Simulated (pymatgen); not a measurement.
# From the angles of a powder pattern to the lattice

A cubic substance gives the powder pattern below with X-rays of 0.4138 Å. The first six lines stand at 2θ = 8.11°, 9.36°, 13.26°, 15.56°, 16.25° and 18.79°. What is the lattice, and how long is the edge of its cell?

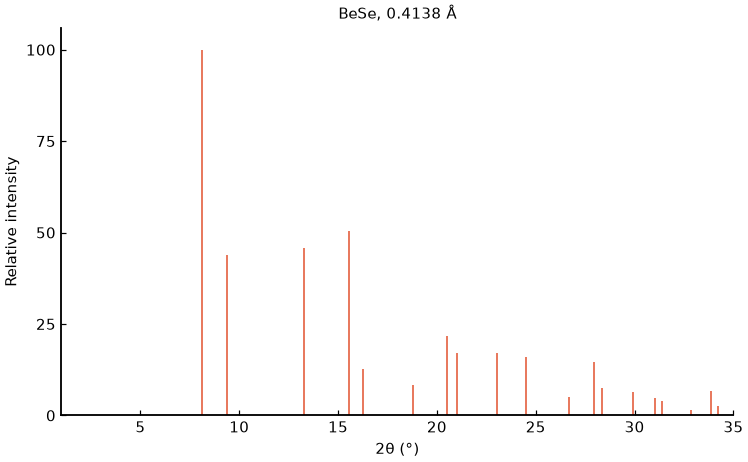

## Solution

For a cubic cell sin² θ = λ²(h² + k² + l²)/(4a²), so the values of sin² θ stand to each other as sums of three squares. Divided by the first they become whole only when multiplied by 3:

| 2θ (°) | sin² θ | ratio to the first | × 3 | hkl | a (Å) |
| --- | --- | --- | --- | --- | --- |
| 8.11 | 0.00500 | 1.000 | 3 | 111 | 5.068 |
| 9.36 | 0.00666 | 1.331 | 4 | 200 | 5.072 |
| 13.26 | 0.01333 | 2.666 | 8 | 220 | 5.069 |
| 15.56 | 0.01832 | 3.665 | 11 | 311 | 5.069 |
| 16.25 | 0.01998 | 3.995 | 12 | 222 | 5.071 |
| 18.79 | 0.02665 | 5.329 | 16 | 400 | 5.070 |

The sums 3, 4, 8, 11, 12, 16 belong to indices that are all even or all odd ((111), (200), (220), (311), (222), (400)), which marks a face-centred lattice. Each line then gives a = λ√(h² + k² + l²)/(2 sin θ); the mean is 5.070 Å. The pattern is a simulation for BeSe, whose cell in it measures 5.070 Å. Lines under 1 % of the strongest are left out.

Measured cost: 1.9 s on 1 thread of AMD EPYC 9R14 (Zen 4), shared host (pymatgen, X-ray powder pattern, BeSe).
